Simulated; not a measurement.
# Te2Mo (P6_3/mmc): G0W0 under other settings

A base run on Te2Mo (P6_3/mmc), then changed inputs.

Calculated with an electronic-structure code; G0W0 on PBE, plane waves, PAW.

## (1) Starting point

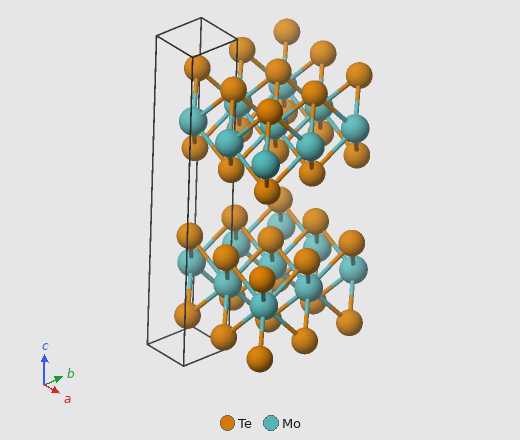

Start, viewed slightly off an axis; tellurium orange, molybdenum teal. 3×3×1 cells are drawn.

Structure file:

```cif
data_structure
_symmetry_space_group_name_H-M 'P 1'
_symmetry_Int_Tables_number 1
_cell_length_a 3.5182
_cell_length_b 3.5182
_cell_length_c 13.9736
_cell_angle_alpha 90.000
_cell_angle_beta 90.000
_cell_angle_gamma 120.000
_cell_volume 149.79
loop_
_atom_site_label
_atom_site_type_symbol
_atom_site_fract_x
_atom_site_fract_y
_atom_site_fract_z
_atom_site_occupancy
Te1 Te 0.33333 0.66667 0.62100 1
Te2 Te 0.66667 0.33333 0.12100 1
Te3 Te 0.33333 0.66667 0.87900 1
Te4 Te 0.66667 0.33333 0.37900 1
Mo5 Mo 0.33333 0.66667 0.25000 1
Mo6 Mo 0.66667 0.33333 0.75000 1
```

The cell and positions come from the Crystallography Open Database and are kept as given unless a step says otherwise. Spin-orbit coupling is left out unless a step names it. The default PAW set here is soft_2. Its files were made with PBE.

## (2) The base run: 6×6×2 mesh, 340 empty bands, screening to 100 eV

Now the one-shot GW correction: screening in the RPA, then the self-energy of the levels asked for.

Input file input.yaml:

```yaml
crystal:
  lattice:
    - [3.5182, 0.0, 0.0]
    - [-1.7591, 3.0468505756, 0.0]
    - [0.0, 0.0, 13.9736]
  atoms:
    - { symbol: Te, position: [0.3333333333, 0.6666666667, 0.621] }
    - { symbol: Te, position: [0.6666666667, 0.3333333333, 0.121] }
    - { symbol: Te, position: [0.3333333333, 0.6666666667, 0.879] }
    - { symbol: Te, position: [0.6666666667, 0.3333333333, 0.379] }
    - { symbol: Mo, position: [0.3333333333, 0.6666666667, 0.25] }
    - { symbol: Mo, position: [0.6666666667, 0.3333333333, 0.75] }
kpoints:
  mp_grid: { grid: [6, 6, 2] }
hamiltonian:
  xc: pbe
scf:
  occupations: { method: fixed }
gw:
  n_empty_bands: 340
  ecut_chi: 100.0
  qp_bands: [v2, c2]
  qp_kpoints: band_edges
  screening: { model: contour_deformation }
```

Run with:

```sh
dft run input.yaml --threads 3 --pin off --max-ram 64512MiB --backend cuda --events-out ev --progress --plain --runs-dir out --devices 1 --max-vram 24GiB  # rebuilt from the run's record
```

Numbers of over 12 decimals in the logs are rounded to 6 here.

The program printed:

```text
GPUs: using 1 of 1 available (devices: 1).
Engine: dft, x86_64-unknown-linux-gnu
Pseudopotentials: kind: paw
Pseudopotential: Te, paw, valence charge 16, recommended cutoff 420 eV (normal), Te.paw
Pseudopotential: Mo, paw, valence charge 14, recommended cutoff 420 eV (normal), Mo.paw
Functional definition: PBE
  parameter kappa = 0.804
  parameter beta = 0.066725
  exchange = pbe_x(kappa = kappa, mu = beta*pi^2/3)
  correlation = pbe_c(beta = beta)
device memory: the entry about to start is reckoned to put 2.7 GiB on a device that reports 66.8 GiB free (of which the cap on the GPU budget leaves the run 24.0 GiB)
GPU FFT provider: cuFFT
GPU libraries: cuBLAS 13.8.1, cuFFT 12.4.0, cuSOLVER 12.3.2
Crystal: 6 atoms, lattice volume = 149.789 Å³
Basis set: ecut = 420 eV, 2909 PW (Γ)
Bands: 56, of which v1, the nominal top of the filled ones, is band 46 counted from 1 (45 counted from 0)
Symmetry: 24 space group operations
Space group: P63/mmc (ITA 194), of the structure as read, at distance tolerance 5.3e-5 Å
k-points: 14 of 72
Non-local potential: Te, projectors of the file, l = 0: 2, l = 1: 2, l = 2: 2, l = 3: 2
Non-local potential: Mo, projectors of the file, l = 0: 3, l = 1: 2, l = 2: 2, l = 3: 1
PAW form: soft (Blöchl's): semilocal exchange-correlation on the pseudo side does not see the compensation charge
PAW one-centre angular grid: Te, 590 points (default); XC on 64 Gauss nodes
PAW one-centre angular grid: Mo, 590 points (default); XC on 64 Gauss nodes
Initial density: superposition of atomic densities (neutral atoms: chi_scale 0, normalization atom), corrected by the library's trained network
Initial wavefunctions: pseudopotential atomic-orbital guess
GPU buffer pool allocated for 55296 grid points (all kernels)
GPU transforms: local potential and band sums: pruned to the plane-wave sphere, on 24×24×96
Functional: x = pbe(κ = 0.804, μ = 0.219515), c = pbe(β = 0.066725)
SCF iter   1: F=—  HF=-37833.381216 eV  |F-HF|=—  |Δ(HF+E_count)|=         —  Δρ=4.19e-3  dr2=8.71e-3  ethr=1.77e-3  ⟨swp⟩=5.0  Hψ=2460  notcnv=0  defer=95
preconditioner: auto → Resta (q_TF=auto, 2.515 Å⁻¹)  ε∞=6.9  [insulator: Δε(μ)=0.830 eV  Ē_g=7.483 eV  n_scr=52 (ndim 8)  ℏωp=18.2 eV  f_vac=0.021  ε∞_Penn≈6.9]
SCF iter   2: F=—  HF=-37833.389481 eV  |F-HF|=—  |Δ(HF+E_count)|=   8.27e-3  Δρ=2.47e-3  dr2=2.99e-3  ethr=9.47e-6  ⟨swp⟩=2.4  Hψ=1199  notcnv=0  defer=112
SCF iter   3: F=—  HF=-37833.393603 eV  |F-HF|=—  |Δ(HF+E_count)|=   4.12e-3  Δρ=9.95e-4  dr2=2.69e-3  ethr=3.25e-6  ⟨swp⟩=2.0  Hψ=998  notcnv=0  defer=110
SCF iter   4: F=—  HF=-37833.393755 eV  |F-HF|=—  |Δ(HF+E_count)|=   1.53e-4  Δρ=1.22e-4  dr2=1.84e-5  ethr=2.92e-6  ⟨swp⟩=2.0  Hψ=916  notcnv=0  defer=110
[...]
E_band       = -1144.069831
  E_kinetic    = 1609.785122
  E_local      = -7394.316016  (includes V_loc(G=0)·N_el)
  E_nonlocal   = -952.600477
  E_hartree    = 4140.452821
  E_xc         = -866.129895
  E_vxc        = -877.433077  (∫ρ·V_xc dr)
  E_paw        = -25053.963139  (= ΣΔE_a)
  E_vpaw       = -1810.415581  (= ΣTr[D̂ρ^β])
  E_aug_tail   = -0.000600  (compensation charges beyond the density's cutoff)
  E_ewald      = -9316.621616
  E_smearing   = -0.000000  (= −TS)
  E_closure    = 0.000000  (closes the sum)
  Σ components = -37833.393800   (vs F -37833.393800, Δ=0.00e0)
--- Band table (eV; the first three rows and the last of 14) ---
  k-point 0: bands = [... 42 lower, 11.4630, 11.4630, 12.1533, 12.4768, 15.3790, 15.3790, 15.5118, 15.5118, ... 6 higher]
  k-point 1: bands = [... 42 lower, 11.4454, 11.4454, 12.3955, 12.3955, 15.4167, 15.4167, 15.4167, 15.4167, ... 6 higher]
  k-point 2: bands = [... 42 lower, 11.2493, 11.4875, 12.0321, 12.1938, 14.2805, 14.5480, 14.5744, 14.8163, ... 6 higher]
  k-point 13: bands = [... 42 lower, 10.4828, 10.4828, 12.2673, 12.2673, 13.4563, 13.4563, 14.1035, 14.1035, ... 6 higher]
--- G₀W₀: contour deformation, 7 samples at zero and on the imaginary axis and 1 off it, 72 q-points, 340 empty bands' worth ---
  eigenvalues of the whole cell's RPA ε∞ on this k-mesh (on a slab, of 1 + 4πα/V) = 10.6971, 19.7786, 19.7786; static W/v taken at q = 0 is 0.053609
  gw.qp_kpoints: band_edges: 13 of 14 stored k-points solved, in 1 pass; an edge of the gap read off the rows below is read off those points alone
    valence top: of the k-points left out ik 5 came nearest to being solved in a further pass, in band 46 (counted from 1, as in the quasiparticle table): it holds the edge there only if its correction is more favourable than any solved in that band by at least 0.779 eV; those differ by 0.474 eV
    conduction bottom: of the k-points left out ik 5 came nearest to being solved in a further pass, in band 47 (counted from 1, as in the quasiparticle table): it holds the edge there only if its correction is more favourable than any solved in that band by at least 0.491 eV; those differ by 0.293 eV
    ik  band        ε_KS         Σx   Σc(E_QP)       V_xc       Z   E_QP_lin       E_QP  E_QP is
     0    45     12.1533   -16.2237     1.1821   -14.7039  0.7662    11.8134    11.8157  root
     0    46     12.4768   -18.8277     0.4211   -18.5220  0.7262    12.5921    12.5924  root
     0    47     15.3790   -12.6210    -3.9852   -16.8236  0.7299    15.5978    15.5964  root
     0    48     15.3790   -12.6210    -3.9852   -16.8236  0.7299    15.5978    15.5964  root
     1    45     12.3955   -18.2145     0.6181   -17.6124  0.7349    12.4115    12.4115  root
     1    46     12.3955   -18.2145     0.6181   -17.6124  0.7349    12.4115    12.4115  root
     1    47     15.4167   -12.5953    -4.0113   -16.8153  0.7277    15.6267    15.6254  root
     1    48     15.4167   -12.5953    -4.0113   -16.8153  0.7277    15.6267    15.6254  root
[...]
13    45     12.2673   -18.0639     0.3460   -17.8507  0.7183    12.4000    12.4002  root
    13    46     12.2673   -18.0639     0.3460   -17.8507  0.7183    12.4000    12.4002  root
    13    47     13.4563   -15.3359    -3.8734   -19.6408  0.7107    13.8921    13.8877  root
    13    48     13.4563   -15.3359    -3.8734   -19.6408  0.7107    13.8921    13.8877  root
[key lines of the parts left out:]
SCF converged after 7 iterations
Free energy (F): -37833.393800 eV
Fermi energy:    12.476785 eV
```

It took 19 s on 1 × NVIDIA H100 80GB HBM3 (shared by 3 runs) with 3 threads of AMD EPYC 7R13 (Zen 3), shared host; peak memory 1.7 GiB; 30 s of CPU time.

This step gave:

* bands summed: 386
* RPA ε∞ on this mesh (eigenvalues): 10.70, 19.78, 19.78
* plane waves in the screening matrix: 329
* q-points in the mesh: 72
* G0W0 gap on the mesh: 0.9815 eV
* k of the valence top: 0, 0, 0
* k of the conduction bottom: 0.1667, 0.1667, 0
* starting gap on the mesh: 0.8260 eV
* Z at the valence top: 0.7262
* Z at the conduction bottom: 0.7386
* least direct G0W0 gap on the computed points: 1.311 eV

The gap on the mesh goes from 0.83 eV to 0.98 eV, a correction of +0.16 eV. Between the two edge states, bare exchange in place of the xc potential would open the gap by 4.04 eV, and correlation takes back 3.89 eV.

## (3) Variant: static remainder

This step: G0W0 on PBE, plane waves, norm-conserving pseudopotentials.

Edit input.yaml of step 2 so:

```diff
@@ -16,2 +16,3 @@
   xc: pbe
+  pseudopotentials: { kind: nc }
 scf:
@@ -19,4 +20,4 @@
 gw:
-  n_empty_bands: 340
-  ecut_chi: 100.0
+  n_empty_bands: 158
+  ecut_chi: 100
   qp_bands: [v2, c2]
@@ -24 +25,2 @@
   screening: { model: contour_deformation }
+  static_remainder: true
```

The program printed:

```text
Warning: gw takes pair_densities: pseudo, which can misplace gaps by tens of per cent, since gw.static_remainder lacks the terms of the atoms
GPUs: using 1 of 1 available (devices: 1).
[...]
GPU FFT provider: cuFFT
GPU libraries: cuBLAS 13.8.1, cuFFT 12.4.0, cuSOLVER 12.3.2
Crystal: 6 atoms, lattice volume = 149.789 Å³
Basis set: ecut = 1120 eV, 12821 PW (Γ)
Bands: 56, of which v1, the nominal top of the filled ones, is band 46 counted from 1 (45 counted from 0)
[... 1 set-up line as in the run before ...]
[...]
k-points: 14 of 72
[...]
GPU buffer pool allocated for 256000 grid points (all kernels)
[...]
SCF iter   1: F=—  HF=-15232.094705 eV  |F-HF|=—  |Δ(HF+E_count)|=         —  Δρ=5.54e-2  dr2=6.34e0  ethr=3.10e-3  ⟨swp⟩=5.1  Hψ=2505  notcnv=0  defer=94
[...]
SCF iter   9: F=-15230.651256 eV  HF=-15230.651256 eV  |F-HF|=1.00e-7  |Δ(HF+E_count)|=   2.08e-6  Δρ=7.71e-6  dr2=8.79e-8  ethr=1.09e-10  ⟨swp⟩=11.3  Hψ=3990  notcnv=0
SCF 1 converged in 9 iterations: F = -15230.651256 eV  dr2 = 8.79e-8
[...]
NSCF: frozen V_eff on 14 k-points
[...]
G₀W₀ screening: q 1/14
[... further progress lines ...]
SCF converged after 9 iterations
Free energy (F): -15230.651256 eV
[...]
Internal energy: -15230.651256 eV  (E = F + TS)
E sigma→0 (E₀):  -15230.651256 eV
Fermi energy:    12.782871 eV
[...]
--- Band table (eV; the first three rows and the last of 14) ---
  k-point 0: bands = [... 42 lower, 11.7628, 11.7628, 12.4611, 12.7829, 15.6762, 15.6762, 15.8086, 15.8086, ... 6 higher]
  k-point 1: bands = [... 42 lower, 11.7452, 11.7452, 12.7018, 12.7018, 15.7138, 15.7138, 15.7138, 15.7138, ... 6 higher]
  k-point 2: bands = [... 42 lower, 11.5519, 11.7888, 12.3375, 12.5045, 14.5791, 14.8449, 14.8734, 15.1116, ... 6 higher]
  k-point 13: bands = [... 42 lower, 10.7946, 10.7946, 12.5679, 12.5679, 13.7559, 13.7559, 14.4069, 14.4069, ... 6 higher]
[...]
static-remainder magnitude (band-truncation diagnostic): 1.3293 eV
[...]
0    45     12.4611   -15.1724     1.6645   -12.6115  0.7664    11.5416    11.5648  root
     0    46     12.7829   -16.7015     0.3925   -15.9918  0.7267    12.4641    12.4656  root
     0    47     15.6762   -11.0161    -3.5990   -14.1848  0.7297    15.2514    15.2458  root
     0    48     15.6762   -11.0161    -3.5990   -14.1848  0.7297    15.2514    15.2458  root
     1    45     12.7018   -16.3416     0.7043   -15.1948  0.7353    12.2558    12.2593  root
     1    46     12.7018   -16.3416     0.7043   -15.1948  0.7353    12.2558    12.2593  root
     1    47     15.7138   -10.9870    -3.6202   -14.1681  0.7275    15.2804    15.2747  root
     1    48     15.7138   -10.9870    -3.6202   -14.1681  0.7275    15.2804    15.2747  root
[...]
13    45     12.5679   -16.0553     0.2629   -15.5649  0.7186    12.3394    12.3403  root
    13    46     12.5679   -16.0553     0.2629   -15.5649  0.7186    12.3394    12.3403  root
    13    47     13.7559   -12.8630    -4.0254   -16.9253  0.7111    13.7929    13.7928  root
    13    48     13.7559   -12.8630    -4.0254   -16.9253  0.7111    13.7929    13.7928  root
```

Run time: 18 s. Hardware: 1 × NVIDIA H100 80GB HBM3 (shared by 3 runs) with 3 threads; peak memory 2.1 GiB.

Against the base:

```csv
setting,base,variant
files,default PAW,norm-conserving
empty bands,340,158
static remainder,-,true
```

```csv
quantity,variant,base
starting gap on the mesh,0.820,0.826
G0W0 gap on the mesh,1.010,0.981
least direct G0W0 gap on the computed points,1.314,1.311
Z at the valence top,0.718,0.726
Z at the conduction bottom,0.739,0.739
```

## (4) Results

```
base             : 0.98 eV, 19 s
static remainder : 1.01 eV, 18 s
```

Static remainder: the gap moves by +0.03 eV (the plane-wave cutoff goes from 420 to 1120 eV); such settings are too crude to quote. The variant differs from the base in files, empty bands and static remainder together, so the change can't be laid to one of them. This option needs pseudo pair densities, which the log warns can misplace gaps. All runs here use a coarse mesh and modest cutoffs; they test settings and are not final values. The 6×6×2 mesh is coarse for this cell (its supercell is 21 Å along the shortest edge). The RPA ε∞ on it, from the PBE start, is 10.70 and 19.78; such meshes misread the long-range screening, most where the gap is narrow. The many-body steps are scalar-relativistic: spin-orbit coupling is not in them.

[Paths, hosts, dates, memory and timing lines, banners, echoed tables and standing remarks are left out of the program output.]

[Logs are printed without paths, hosts, clocks, repeated set-up lines and the standing remarks that a program may print on its own settings, such as how far it seeks lower states.]

[Runs of the session that timed out or met a known fault of the program may be left out.]

[Cells called generated may have been cut or substituted from an entry of the Crystallography Open Database or the Materials Project.]

[Hosts, paths, dates, database ids (printed as entryN), source tags and the programs' standing remarks are cut or masked in the printed files.]
